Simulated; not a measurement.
# C_In in In2O3 (R-3c), charge −1, part 2 of 2

Aim: the structure, spin and electronic states of C_In in In2O3 (R-3c) with charge −1. The model is a cell of 80 host atoms with 1 In taken out and 1 C put in.

Plane-wave PAW DFT, r2SCAN; relaxation and single points of a defect supercell at fixed charge in a uniform background.

So far: Starting point; Geometry, r2SCAN.

**2. Geometry, r2SCAN (continued)**

Level of this step: plane-wave PAW DFT, r2SCAN; relaxation of all atoms of a defect supercell at fixed charge in a uniform background; PAW set soft_1.

Relaxation path:

```csv
step,energy less that of the first step (eV),largest force component (eV/Å)
1,0.0000,1.5918
2,-1.3714,1.1105
3,-2.1354,1.1853
4,-2.9543,2.5598
5,-4.3522,3.2231
6,-6.1420,8.6217
7,-7.3606,4.4325
8,-7.6270,2.2120
9,-7.9110,0.3130
10,-7.9165,0.4460
11,-7.9488,0.1121
12,-7.9513,0.0210
13,-7.9514,0.0040
```

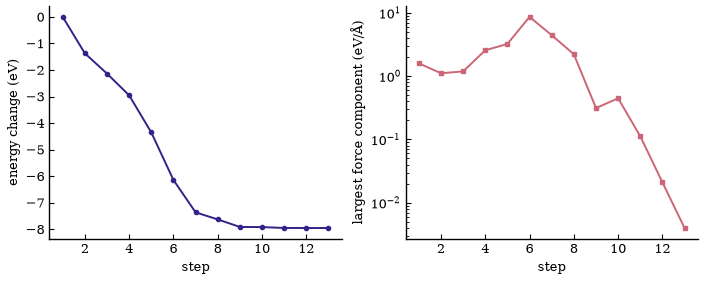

Energy and largest force along the relaxation.

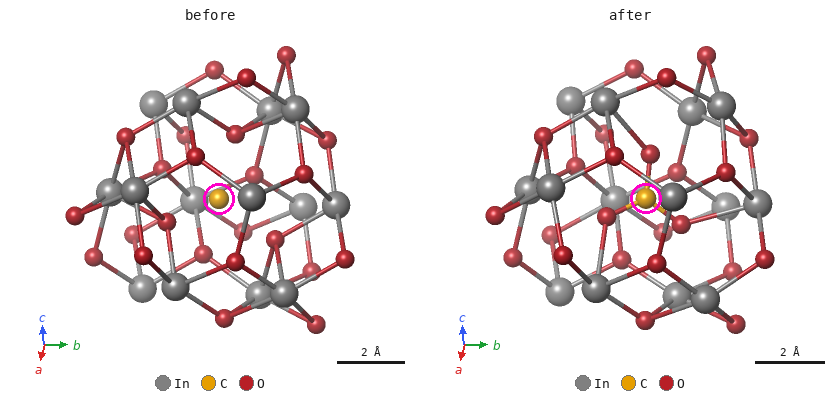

Before and after: the atoms that start within 5 Å of the centre. C2, which moves most, is ringed if it is among them.

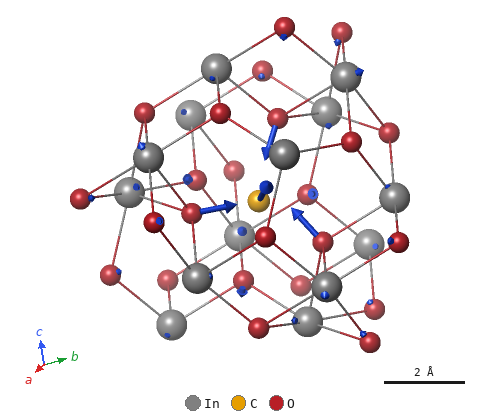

Displacements in the relaxation from the typed sites near the centre, exaggerated, the mean shift taken out; the longest in the cell stands for 0.88 Å.

The atoms that moved most (Å, from the sites as typed, ahead of the random displacement, the mean shift of all atoms taken out):

```
atom      dx      dy      dz  length
  C2   0.000   0.000   0.878   0.878
 O19   0.432   0.489   0.024   0.653
 O28   0.208  -0.619   0.024   0.653
 O50  -0.640   0.129   0.024   0.653
 O16   0.077  -0.101  -0.171   0.214
 O27  -0.126  -0.016  -0.171   0.214
 O45   0.049   0.118  -0.171   0.214
 In1   0.000   0.000   0.167   0.167
```

The largest force component ends at 0.0040 eV/Å, within the tolerance of 0.02 eV/Å. The energy fell by 7.95 eV, counted from the randomly displaced start.

Neighbours of C2 at the end:

| atom | distance (Å) |
| --- | --- |
| O50 | 1.299 |
| O28 | 1.299 |
| O19 | 1.299 |
| O67 | 3.123 |
| O55 | 3.123 |
| O36 | 3.123 |
| O45 | 3.147 |
| O16 | 3.147 |
| O27 | 3.147 |

Among the atoms that came to bonding distance: O19–C2 1.30 Å (from 2.13); O28–C2 1.30 Å (from 2.13); O50–C2 1.30 Å (from 2.13).

**3. Single point**

Defect states can disperse in a cell of this size, so the energy is taken again at a 2×2×2 shifted mesh, on the relaxed structure. This run also reports how far each state near the gap is spread.

The sampling is now a 2×2×2 shifted mesh.

File qm1.point/input.yaml:

```yaml
crystal:
  checkpoint: "../qm1.relax.run"
  host: checkpoint
total_charge: -1
basis:
  ecutwfc: 500
  xc_grid: 2
hamiltonian:
  xc: r2scan
  pseudopotentials: { kind: paw, paw: { folder: soft_1 } }
kpoints:
  mp_grid: { grid: [2, 2, 2], shift: [0.5, 0.5, 0.5] }
scf:
  occupations: { method: fermi_dirac, width: 0.01 }
  max_iter: 80
output:
  forces: true
  eigenvalues: true
  charged_corrections:
    epsilon: [5.22, 5.22, 4.98]
    static_epsilon: [12.14, 12.14, 15.15]
    defect_position: [0.428533, 0.428533, 0.428533]
  eigenstates: { localisation: true }
  populations: true
  band_densities: [{ bands: [v1, v1] }, { bands: [c1, c1] }]
  write_density: true
  write_potential: true
  volumetric_format: npy
checkpoint:
  read: "../qm1.relax.run"
  write: "../qm1.point.run"
  compress: false
  write_wavefunctions: false
  write_every: 100000
```

The run is started by

```
$ dft run input.yaml --threads 4 --pin off --max-ram 15073MiB --backend cpu --events-out ev --progress --plain --runs-dir out
```

Numbers of over 12 decimals in the logs are rounded to 6 here.

Log:

```text
[...]
Warning: the atoms were moved onto the symmetric positions of the space group found under crystal.symmetry.tolerance 1.0e-5 (fractional; [...]
Warning: checkpoint.read: the run can stay near the saved state's solution: 62 site(s) moved relative to the saved geometry (max |Δs| = 6.644e-6 fractional); [...]
crystal.checkpoint: the structure is that of <dir>, a `relax` run, at its step 13: its result, under r2scan at a charge of -1 e; 80 atoms read, 0 with a starting moment; crystal.structure_sha256 for this input is
[...]
Crystal: 80 atoms, lattice volume = 1020.616 Å³
Basis set: ecut = 500 eV, 25859 PW (Γ), exchange–correlation on 180×180×180 points (8 copies of the dense FFT grid, shifted against one another)
Bands: 428, of which v1, the nominal top of the filled ones, is band 348 counted from 1 (347 counted from 0)
Symmetry: 3 space group operations
[...]
k-points: 2 of 8 (time reversal used)
[...]
SCF iter   7: F=-201517.793528 eV  HF=-201517.793529 eV  |F-HF|=2.20e-8  |Δ(HF+E_count)|=   3.78e-8  Δρ=2.36e-6  dr2=5.37e-8  dr2_τ=6.59e-9  ethr=1.44e-11  ⟨swp⟩=11.5  Hψ=5862  notcnv=0
SCF 1 converged in 7 iterations: F = -201517.793528 eV  dr2 = 5.37e-8
[...]
SCF converged after 7 iterations
Free energy (F): -201517.793528 eV
[...]
Internal energy: -201517.793528 eV  (E = F + TS)
E sigma→0 (E₀):  -201517.793528 eV
Fermi energy:    11.609511 eV
[...]
--- Forces (eV/Å), atoms counted from 1 ---
  atom   1  In     0.00000000     0.00000000     0.01151474
  atom   2  C     -0.00000000    -0.00000000    -0.00662559
  [... 13 atoms left out ...]
  atom  16  O     -0.02228195     0.01996915    -0.01191348
  [... 2 atoms left out ...]
  atom  19  O      0.02353153     0.04487194     0.00088431
  [... 7 atoms left out ...]
  atom  27  O      0.02843477     0.00931217    -0.01191348
  atom  28  O      0.02709448    -0.04281487     0.00088431
  [... 16 atoms left out ...]
  atom  45  O     -0.00615281    -0.02928131    -0.01191348
  [... 4 atoms left out ...]
  atom  50  O     -0.05062600    -0.00205707     0.00088431
  [... 3 atoms left out ...]
  atom  54  In     0.03206942    -0.01285446     0.03134915
  [... 9 atoms left out ...]
  atom  64  In    -0.00490242     0.03420016     0.03134915
  [... 16 atoms left out ...]
  max |Σ_I F_I| component: 2.79e-4 eV/Å
[...]
F Makov-Payne    = n/a  (the rows are of the electrons' constant alone; dft place-levels tells what screens the charge)
[...]
--- Band table (eV) ---
[...]
--- Löwdin populations: 80 sites ---
  site symbol       q [e]
     0     In     11.7566
     1      C      3.2270
  [... 13 atoms left out ...]
    15      O      6.8063
  [... 2 atoms left out ...]
    18      O      6.4821
  [... 7 atoms left out ...]
    26      O      6.8063
    27      O      6.4821
  [... 16 atoms left out ...]
    44      O      6.8063
  [... 4 atoms left out ...]
    49      O      6.4821
  [... 3 atoms left out ...]
    53     In     11.7733
  [... 9 atoms left out ...]
    63     In     11.7733
  [... 16 atoms left out ...]
  spilling = 0.003824 (of n_electrons = 696.000000)
--- Band densities, each state counted as filled ---
  window                                       electrons  max residual (eV)  cut levels
  bands: [v1, v1]                               2.000000             2.7e-9           0
  bands: [c1, c1]                               2.000000             1.2e-4           0
```

The job ended after 2.4 min (4 threads of Arm Neoverse V1, shared host; peak memory 5.4 GiB; 9.3 min of CPU time).

Under r2SCAN at a 2×2×2 shifted mesh the largest force component on this structure is 0.07 eV/Å.

From eigenstates.tsv, first k-point; energies on the run's zero. The participation number counts the atoms that a state is spread over, of 80; bands count from 0.

```
spin  band  energy (eV)  occupation  participation  largest share on  share
both   342        8.324        2.00            9.6               O16   0.18
both   343        8.337        2.00           17.5               O16   0.11
both   344        8.338        2.00           19.3               O16   0.10
both   345        8.517        2.00            6.8               O16   0.22
both   346        8.524        2.00            6.8               O16   0.22
both   347       10.357        2.00           77.1              In71   0.02
both   348       12.108        0.00           77.2              In71   0.02
both   349       13.166        0.00           53.4              In11   0.04
both   350       13.301        0.00           43.7              In11   0.05
both   351       13.348        0.00           32.1              In71   0.11
both   352       13.360        0.00           57.3              In11   0.03
```

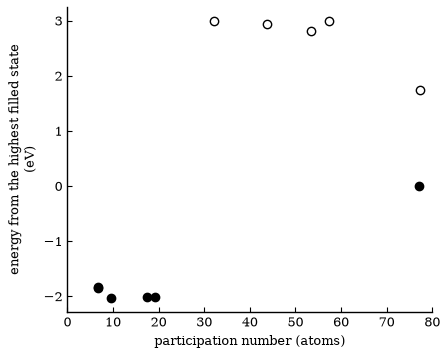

States next to the filling edge at the first k-point: energy against spread. Filled marks are occupied, open marks empty.

Under r2SCAN at the first k-point of a 2×2×2 shifted mesh, the highest filled state is spread over 77 of 80 atoms, and the lowest empty one, 1.75 eV above it, is spread over 77 of 80 atoms.

Löwdin populations of the atoms near the centre, and their excess over far atoms of the same element, which can also hold differences between inequivalent host sites (the log counts sites from 0):

```
atom  distance from the centre (Å)  electrons  excess
  C2                          0.88      3.227       -
 O50                          1.58      6.482  -0.309
 O28                          1.58      6.482  -0.309
 O19                          1.58      6.482  -0.309
 O45                          2.46      6.806   0.015
 O16                          2.46      6.806   0.015
 O27                          2.47      6.806   0.015
 In1                          2.95     11.757  -0.022
```

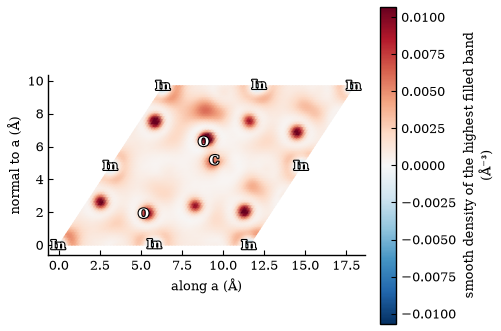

Smooth density of the highest filled band in the ac plane at fractional y = 0.429, through the centre, with atoms of C and O and In within 0.45 Å of it.

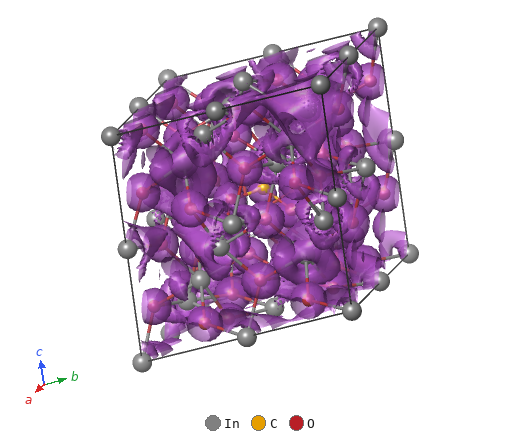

Surfaces of smooth density of the highest filled band = ±0.0028 Å⁻³, which hold about 50 % of the integral of its size. The two colours are the two signs. Bonds to atoms that aren't drawn are left out.

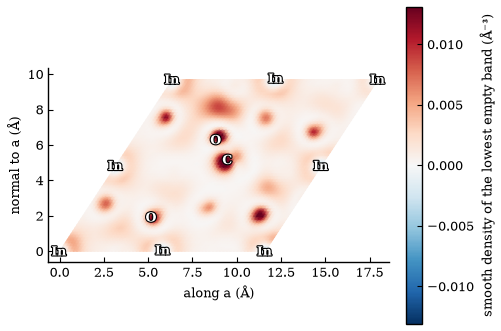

Smooth density of the lowest empty band in the ac plane at fractional y = 0.429, through the centre, with atoms of C and O and In within 0.45 Å of it.

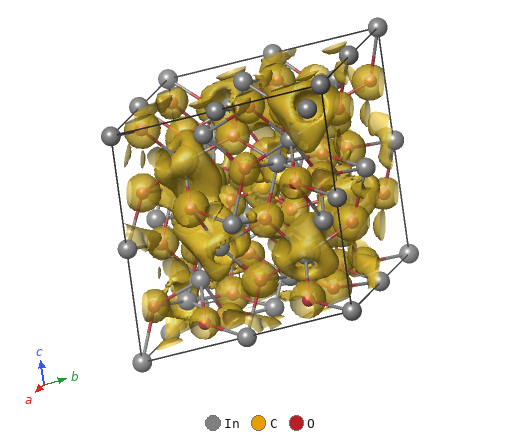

Surfaces of smooth density of the lowest empty band = ±0.0031 Å⁻³, which hold about 50 % of the integral of its size. The two colours are the two signs. Bonds to atoms that aren't drawn are left out.

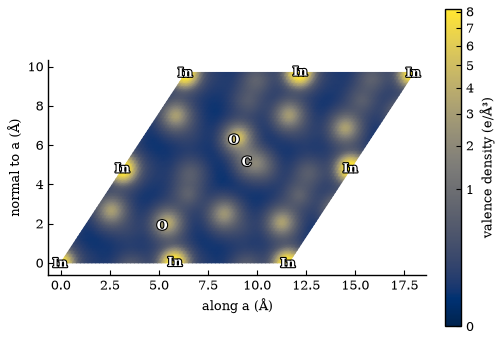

Valence density in the ac plane at fractional y = 0.429, through the centre, with atoms of C and O and In within 0.45 Å of it. It is the smooth field of the valence electrons, not physical close to the nuclei. The colour scale is stretched toward low values.

**4. Results**

```json
{
 "charge": "−1",
 "total moment": "none, the run has no spin polarisation",
 "energy gained in the first finished relaxation of this state as set up": "7.95 eV, from the randomly displaced start",
 "largest displacement from the ideal sites": "0.88 Å",
 "neighbours of C2": "O 1.30, O 1.30, O 1.30, O 3.12, O 3.12, O 3.12, O 3.15, O 3.15, O 3.15 Å",
 "move of C2 off its site": "0.88 Å",
 "highest filled state at the first k-point": "spread over 77 of 80 atoms",
 "lowest empty state at the first k-point": "1.75 eV above it, spread over 77 of 80 atoms"
}
```

In words: At charge −1 the cell relaxes by 7.95 eV from its start (a figure that depends in part on that start) in its first finished relaxation; after the last one (r2SCAN) atoms stand up to 0.88 Å from the ideal sites; at the first k-point the highest filled state is spread over 77 of 80 atoms and the lowest empty one lies 1.75 eV above it. The energy fell by 7.951 eV from the randomly displaced start; against the sites as typed, C2 ends farthest off, by 0.88 Å, once the mean shift is taken out. C2 ends 0.88 Å from where it was put, so the defect's name tells the start alone. Limits: r2SCAN makes the gap too small and tends to spread out bound carriers; spin–orbit coupling, which can matter with heavy atoms, is left out.

[Logs are printed without paths, hosts, clocks, repeated set-up lines and the standing remarks that a program may print on its own settings, such as how far it seeks lower states.]

[Hosts, paths, dates, database ids (printed as entryN), source tags and the programs' standing remarks are cut or masked in the printed files.]

[A defect's name tells the site on which it was built; relaxed atoms can leave that site.]

[For some hosts the program warned that the k-mesh of the response run may be too coarse for force constants and the static dielectric constant; such warnings are not shown here.]
